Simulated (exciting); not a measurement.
# Core excitons at the S K edge of LaSF, part 2 of 3

How far do the exchange and direct terms reshape the S K edge of LaSF?

exciting sodium; X-ray absorption, core-level Bethe-Salpeter equation, exchange and statically screened direct term, Tamm-Dancoff, all-electron LAPW+lo LDA.

So far. Step 3 (A richer basis for the empty states): Against the first ground state the total energy moves by -17 meV an atom and the gap by 0.00 eV.

## 4. Screening, kernels and BSE for S atom 3

The absorber has 1 La at 2.94 Å, 4 La at 2.98 Å, 4 F at 3.18 Å and 4 S at 3.55 Å (13-fold, site symmetry 4mm).

File input.xml:

```
<input>
  <title>LaSF</title>
  <structure speciespath="." autormt="false" epslat="1.0e-5">
    <crystal>
      <basevect>7.6416745014 0.0000000000 0.0000000000</basevect>
      <basevect>0.0000000000 7.6416745014 0.0000000000</basevect>
      <basevect>0.0000000000 0.0000000000 13.2358307471</basevect>
    </crystal>
    <species speciesfile="La.xml" rmt="2.464">
      <atom coord="0.0000000000 0.5000000000 0.7699500000"/>
      <atom coord="0.5000000000 0.0000000000 0.2300500000"/>
    </species>
    <species speciesfile="S.xml" rmt="2.300">
      <atom coord="0.0000000000 0.5000000000 0.3496000000"/>
      <atom coord="0.5000000000 0.0000000000 0.6504000000"/>
    </species>
    <species speciesfile="F.xml" rmt="2.275">
      <atom coord="0.5000000000 0.5000000000 0.0000000000"/>
      <atom coord="0.0000000000 0.0000000000 0.0000000000"/>
    </species>
  </structure>
  <groundstate do="skip" xctype="LDA_PW" ngridk="4 4 2" rgkmax="7" gmaxvr="14" nempty="8" swidth="0.001" maxscl="100" epsengy="1e-5"/>
  <xs xstype="BSE" ngridk="3 3 2" ngridq="3 3 2" vkloff="0.097 0.273 0.493" rgkmax="7" nempty="67" gqmax="3" lmaxapwwf="5" lmaxemat="2" broad="0.01654" tevout="true">
    <energywindow intv="87.385 89.002" points="439"/>
    <screening screentype="full" nempty="95"/>
    <BSE xas="true" xasspecies="2" xasatom="1" xasedge="K" bsetype="singlet" nstlxas="1 63"/>
    <qpointset>
      <qpoint>0 0 0</qpoint>
    </qpointset>
    <plan>
      <doonly task="xsgeneigvec"/>
      <doonly task="writepmatxs"/>
      <doonly task="scrgeneigvec"/>
      <doonly task="scrwritepmat"/>
      <doonly task="screen"/>
      <doonly task="scrcoulint"/>
      <doonly task="exccoulint"/>
    </plan>
  </xs>
</input>
```

File input.xml for the last start (plan only):

```
  <plan>
    <doonly task="bse"/>
  </plan>
```

Launch:

```sh
$ OMP_NUM_THREADS=1 mpirun -n 4 exciting
$ OMP_NUM_THREADS=4 exciting
```

Numbers of over 12 decimals in the logs are rounded to 6 here.

What it wrote:

```text
| EXCITING SODIUM started for task xsgeneigvec ( 301)                          =
One-shot GS runs for BSE calculations
One-shot GS runs for k+qmt/2 grids
Info(xsgeneigvec): Generating eigenvectors for Q-point      1
Info(xsgeneigvec): Generation of eigenvectors finished
| EXCITING SODIUM started for task writepmatxs ( 320)                          =
Info(writepmatxs): Momentum matrix elements finished
| EXCITING SODIUM started for task scrgeneigvec ( 401)                         =
One-shot GS runs for BSE calculations
One-shot GS runs for k+qmt/2 grids
Info(xsgeneigvec): Generating eigenvectors for Q-point      1
Using screening GS parameters.
Info(xsgeneigvec): Generation of eigenvectors finished
| EXCITING SODIUM started for task scrwritepmat ( 420)                         =
Info(writepmatxs): Momentum matrix elements finished
Info(scrwritepmat): Momentum matrix elements for screening finished
| EXCITING SODIUM started for task screen ( 430)                               =
Info(screenlauncher): Calculating screening for unshifted q-grid.
Info(screenlauncher): Number of q points:       6
Info(screenlauncher): lowest (partially)  unoccupied state:     25
Info(screenlauncher): highest (partially) occupied state  :     24
Info(screenlauncher): number of occupied states considered:   24
Info(screenlauncher): number of unoccupied states considered:   96
Info(screenlauncher): Starting loop over q-points
Info(screenlauncher): Screening for unshifted q-grid finished
Info(screenlauncher): Screening finished
| EXCITING SODIUM started for task scrcoulint ( 440)                           =
Info(scrcoulintlauncher): Setting up screened Coulomb interaction matrix W.
Info(scrcoulintlauncher): Using momentum transfer vectors from list :   1 to  1
Info(scrcoulintlauncher): Calculating screened Coulomb interaction matrix W
Info(scrcoulintlauncher): Momentum transfer list index: iqmt=  1
Info(scrcoulintlauncher): Momentum transfer: vqmtl=   0.000   0.000   0.000
Info(scrcoulintlauncher): Calculating RR block of W
Info(scrcoulint): Inspecting occupations...
Info(setranges_modxs): Number of non-reduced k-points:       18
Info(setranges_modxs): Number of states considered:       92
Info(setranges_modxs): Number of (partially) occupied states:       10
Info(setranges_modxs): Highest (partially) occupied states:       24
Info(setranges_modxs): Number of (partially) unoccupied states:       68
Info(setranges_modxs): Lowest (partially) unoccupied states:       25
Info(scrcoulint): Selecting transitions...
Info(select_transitions): Inspecting transitions in the  band interval:
  lowest occupied state:   1
  highest occupied state:   2
  lowest unoccupied state:  25
  highest unoccupied state:  87
  Opening gap with a scissor of:      0.000/H      0.000/eV
Info(select_transitions): Number of participating transitions:    2268
Info(scrcoulint): Size of file SCCLI will be about     0.040454 GB
Info(scrcoulint): Using q-grid
Info(scrcoulint): Number of reduced q-points:      6
Info(scrcoulint): Number of non-reduced q-points:     18
Info(scrcoulint): Calculating W(G1,G2,qr) fourier coefficients
Info(scrcoulint): Calculating W matrix elements
Info(scrcoulintlauncher): Screened coulomb interaction finished for iqmt=   1
| EXCITING SODIUM started for task exccoulint ( 441)                           =
Info(exccoulintlauncher): Setting up exchange interaction matrix V.
Info(exccoulintlauncher): Using momentum transfer vectors from list :   1 to  1
Info(exccoulintlauncher):Calculating exchange interaction matrix V
Info(exccoulintlauncher): Momentum transfer list index: iqmt=  1
Info(exccoulintlauncher): Momentum transfer: vqmtl=   0.000   0.000   0.000
Info(exccoulintlauncher): Calculating RR block of V
Info(exccoulint): Inspecting occupations...
Info(setranges_modxs): Number of non-reduced k-points:       18
Info(setranges_modxs): Number of states considered:       92
Info(setranges_modxs): Number of (partially) occupied states:       10
Info(setranges_modxs): Highest (partially) occupied states:       24
Info(setranges_modxs): Number of (partially) unoccupied states:       68
Info(setranges_modxs): Lowest (partially) unoccupied states:       25
Info(exccoulint): Selecting transitions...
Info(select_transitions): Inspecting transitions in the  band interval:
  lowest occupied state:   1
  highest occupied state:   2
  lowest unoccupied state:  25
  highest unoccupied state:  87
  Opening gap with a scissor of:      0.000/H      0.000/eV
Info(select_transitions): Number of participating transitions:    2268
Info(exccoulint): Size of file EXCLI will be about     0.040454 GB
Info(exccoulint): Generating plane wave matrix elements for momentum transfer iqmt=   1
  Timing (in seconds)	   :     483.077
Info(exccoulint): Generating V matrix elements
Info(exccoulint): Zeroing Coulomb potential at G+qmt index:  1
Info(exccoulintlauncher): Exchange interaction finished for iqmt=   1
| EXCITING SODIUM started for task bse ( 445)                                  =
Info(bselauncher): Init time:    1.145526
Info(bselauncher): Setting up and diagonalizing BSE Hamiltonian.
Info(bselauncher): Using momentum transfer vectors from list :   1 to  1
Info(bselauncher): Distributing qmt-points over   1 processes.
Info(bselauncher): BSE type: singlet
Info(bselauncher): Momentum transfer list index: iqmt=  1
Info(bselauncher): Momentum transfer: vqmtl=   0.000   0.000   0.000
Info(bse): Inspecting occupations...
Info(setranges_modxs): Number of non-reduced k-points:       18
Info(setranges_modxs): Number of states considered:       92
Info(setranges_modxs): Number of (partially) occupied states:       10
Info(setranges_modxs): Highest (partially) occupied states:       24
Info(setranges_modxs): Number of (partially) unoccupied states:       68
Info(setranges_modxs): Lowest (partially) unoccupied states:       25
Info(select_transitions): Inspecting transitions in the  band interval:
  lowest occupied state:   1
  highest occupied state:   2
  lowest unoccupied state:  25
  highest unoccupied state:  87
  Opening gap with a scissor of:      0.000/H      0.000/eV
Info(select_transitions): Number of participating transitions:    2268
Info(bse): Selecting transitions...
Info(bse):bsegap (eV):  2390.254921
Info(bse): Assembling BSE matrix
  RR/RA blocks of global BSE-Hamiltonian:
  Size of the Hamiltonian:    2268
  Number of k-points:      18
  Distributing matrix to   1 processes
  Local matrix shape   2268 x  2268
Info(bse): max local RAM needed for BSE matrices ~     0.076649 GB
Info(setup_bse_block): Setting up RR part of hamiltonian
Info(setup_bse_block): Singlet spin state
Info(bse): Diagonalizing RR Hamiltonian (TDA)
Info(bse): Invoking Lapack routine ZHEEVR
      2268 eigen solutions found in the interval:
         i1=       1 i2=    2268
Info(bse): Writing excition energies and oscillator strengths to text file.
Info(makespectrum_dist): Making spectrum using formula for coupling with time reversed AR basis.
Info(makespectrum_dist): Using formalism for vanishing momentum transfer.
Info(writederived): Writing quantities derived from the macroscopic dielectric function.
Info(bselauncher): Spectrum finished for iqmt=  1
Info(bselauncher): All done for BSE type singlet
```

Wall time 13 min (4 MPI ranks of Arm Neoverse V1, shared host).

Wall time by task: xsgeneigvec 7.6 s, writepmatxs 7.3 s, scrgeneigvec 5.2 s, scrwritepmat 5.5 s, screen 88 s, scrcoulint 2.3 min, exccoulint 8.2 min, bse 6.7 s.

The S K spectrum of S atom 3 (energy from the Kohn–Sham onset, core level to the lowest empty state found on the meshes used, 2389.87 eV; the ground-state mesh sets it, and the shifted mesh has its lowest transition 0.38 eV above it; Im ε scaled to the maximum of the singlet run; cut below the end of the band set):

| E (eV) | isotropic | ε ⊥ c | ε ∥ c |
| --- | --- | --- | --- |
| -3.0 | 0.02 | 0.02 | 0.02 |
| -2.0 | 0.03 | 0.03 | 0.03 |
| -1.0 | 0.05 | 0.06 | 0.04 |
| 0.0 | 0.13 | 0.15 | 0.10 |
| 1.0 | 0.47 | 0.49 | 0.41 |
| 2.0 | 0.56 | 0.62 | 0.43 |
| 3.0 | 0.98 | 0.96 | 1.03 |
| 4.0 | 0.83 | 0.87 | 0.73 |
| 5.0 | 0.47 | 0.52 | 0.37 |
| 6.0 | 0.28 | 0.30 | 0.26 |
| 7.0 | 0.39 | 0.40 | 0.35 |
| 8.0 | 0.46 | 0.41 | 0.54 |
| 9.0 | 0.43 | 0.36 | 0.56 |
| 10.0 | 0.41 | 0.36 | 0.49 |
| 11.0 | 0.28 | 0.28 | 0.29 |
| 12.0 | 0.23 | 0.25 | 0.18 |
| 13.0 | 0.35 | 0.40 | 0.24 |
| 14.0 | 0.24 | 0.24 | 0.24 |
| 15.0 | 0.20 | 0.18 | 0.26 |
| 16.0 | 0.25 | 0.19 | 0.39 |
| 17.0 | 0.24 | 0.20 | 0.32 |
| 18.0 | 0.22 | 0.22 | 0.22 |
| 19.0 | 0.22 | 0.25 | 0.15 |
| 20.0 | 0.16 | 0.19 | 0.11 |
| 21.0 | 0.19 | 0.22 | 0.13 |
| 22.0 | 0.18 | 0.21 | 0.13 |

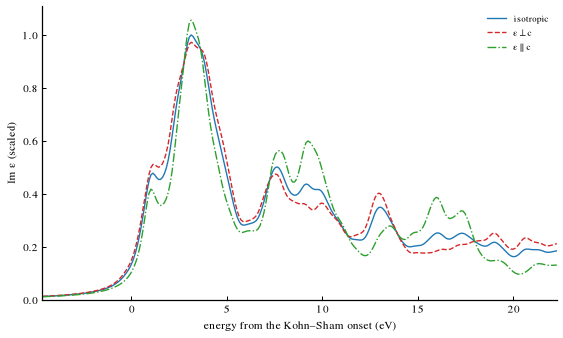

The S K edge of S atom 3.

Maxima (height): 1.1 eV (0.48), 3.1 eV (1.00), 7.6 eV (0.50), 9.1 eV (0.44), 13.1 eV (0.35), 16.1 eV (0.25) and 17.3 eV (0.25); 2 lower ones aren't listed.

The Hamiltonian has 2268 rows. The lowest groups of eigenvalues and the brightest ones, on the scale above (the program counts from the shifted mesh's onset, 0.38 eV higher). Core spinors bring spin-forbidden partners, so dark means forbidden by spin or by symmetry, and the shifted mesh splits states that symmetry would keep together:

| energy (eV) | states within 10 meV | relative strength |
| --- | --- | --- |
| -0.293 | 2 | 0.070 |
| -0.006 | 2 | 0.0070 |
| 0.416 | 2 | 0.18 |
| 0.567 | 2 | 0.098 |
| 0.685 | 2 | 0.19 |
| 0.742 | 2 | 0.023 |
| 2.221 | 2 | 0.82 |
| 2.957 | 4 | 0.70 |
| 3.102 | 2 | 1.00 |
| 3.822 | 4 | 0.86 |
| 7.211 | 2 | 0.89 |
| 7.469 | 2 | 0.70 |
| 12.733 | 2 | 0.63 |

## 5. Independent particles

Edit input.xml of step 4 so:

```diff
@@ -25,3 +25,3 @@
     <screening screentype="full" nempty="95"/>
-    <BSE xas="true" xasspecies="2" xasatom="1" xasedge="K" bsetype="singlet" nstlxas="1 63"/>
+    <BSE xas="true" xasspecies="2" xasatom="1" xasedge="K" bsetype="IP" nstlxas="1 63"/>
     <qpointset>
@@ -30,9 +30,3 @@
     <plan>
-      <doonly task="xsgeneigvec"/>
-      <doonly task="writepmatxs"/>
-      <doonly task="scrgeneigvec"/>
-      <doonly task="scrwritepmat"/>
-      <doonly task="screen"/>
-      <doonly task="scrcoulint"/>
-      <doonly task="exccoulint"/>
+      <doonly task="bse"/>
     </plan>
```

Launch:

```sh
$ OMP_NUM_THREADS=4 exciting
```

What it wrote:

```text
| EXCITING SODIUM started for task bse ( 445)                                  =
Info(bselauncher): Init time:    1.147307
Info(bselauncher): Setting up and diagonalizing BSE Hamiltonian.
Info(bselauncher): Using momentum transfer vectors from list :   1 to  1
Info(bselauncher): Distributing qmt-points over   1 processes.
Info(bselauncher): BSE type: IP
Info(bselauncher): Momentum transfer list index: iqmt=  1
Info(bselauncher): Momentum transfer: vqmtl=   0.000   0.000   0.000
Info(bse): Inspecting occupations...
Info(setranges_modxs): Number of non-reduced k-points:       18
[...]
highest unoccupied state:  87
  Opening gap with a scissor of:      0.000/H      0.000/eV
Info(select_transitions): Number of participating transitions:    2268
Info(bse): Selecting transitions...
Info(bse):bsegap (eV):  2390.254921
Info(bse): IP requested, nothing much to do
Info(bse): Writing excition energies and oscillator strengths to text file.
Info(makespectrum_dist): Making spectrum using formula for coupling with time reversed AR basis.
Info(makespectrum_dist): Using formalism for vanishing momentum transfer.
Info(writederived): Writing quantities derived from the macroscopic dielectric function.
Info(bselauncher): Spectrum finished for iqmt=  1
Info(bselauncher): All done for BSE type IP
```

The job ended after 3 s (4 threads).

Maxima (height): 5.3 eV (0.67), 8.4 eV (0.43), 10.8 eV (0.51), 14.2 eV (0.46) and 18.4 eV (0.36); 1 lower ones aren't listed. Against the singlet run the r.m.s. difference is 58 %. Moving the earlier curve by +1.8 eV leaves 31 %. The highest maximum lies at 5.3 eV (0.67), against 3.1 eV (1.00).

## 6. Exchange alone

Edit input.xml of step 5 so:

```diff
@@ -25,3 +25,3 @@
     <screening screentype="full" nempty="95"/>
-    <BSE xas="true" xasspecies="2" xasatom="1" xasedge="K" bsetype="IP" nstlxas="1 63"/>
+    <BSE xas="true" xasspecies="2" xasatom="1" xasedge="K" bsetype="RPA" nstlxas="1 63"/>
     <qpointset>
```

Launch:

```sh
$ OMP_NUM_THREADS=4 exciting
```

What it wrote:

```text
| EXCITING SODIUM started for task bse ( 445)                                  =
Info(bselauncher): Init time:    1.147751
Info(bselauncher): Setting up and diagonalizing BSE Hamiltonian.
Info(bselauncher): Using momentum transfer vectors from list :   1 to  1
Info(bselauncher): Distributing qmt-points over   1 processes.
Info(bselauncher): BSE type: RPA
Info(bselauncher): Momentum transfer list index: iqmt=  1
Info(bselauncher): Momentum transfer: vqmtl=   0.000   0.000   0.000
Info(bse): Inspecting occupations...
Info(setranges_modxs): Number of non-reduced k-points:       18
[...]
Info(setup_bse_block): Setting up RR part of hamiltonian
Info(setup_bse_block): Using RPA approximation
Info(bse): Diagonalizing RR Hamiltonian (TDA)
Info(bse): Invoking Lapack routine ZHEEVR
      2268 eigen solutions found in the interval:
         i1=       1 i2=    2268
Info(bse): Writing excition energies and oscillator strengths to text file.
Info(makespectrum_dist): Making spectrum using formula for coupling with time reversed AR basis.
Info(makespectrum_dist): Using formalism for vanishing momentum transfer.
Info(writederived): Writing quantities derived from the macroscopic dielectric function.
Info(bselauncher): Spectrum finished for iqmt=  1
Info(bselauncher): All done for BSE type RPA
```

Run time: 7.5 s. Hardware: 4 threads.

Maxima (height): 5.3 eV (0.67), 8.4 eV (0.43), 10.8 eV (0.51), 14.2 eV (0.46) and 18.4 eV (0.36); 1 lower ones aren't listed. The spectrum is that of the independent-particle run within 1 %.

(Part 2 of 3 ends here.)

[Banner, clock and machine lines of the logs are left out without a mark of their own.]

[Logs are printed without paths, hosts, clocks, repeated set-up lines and the standing remarks that a program may print on its own settings, such as how far it seeks lower states.]

[Hosts, paths, dates, database ids (printed as entryN), source tags and the programs' standing remarks are cut or masked in the printed files.]
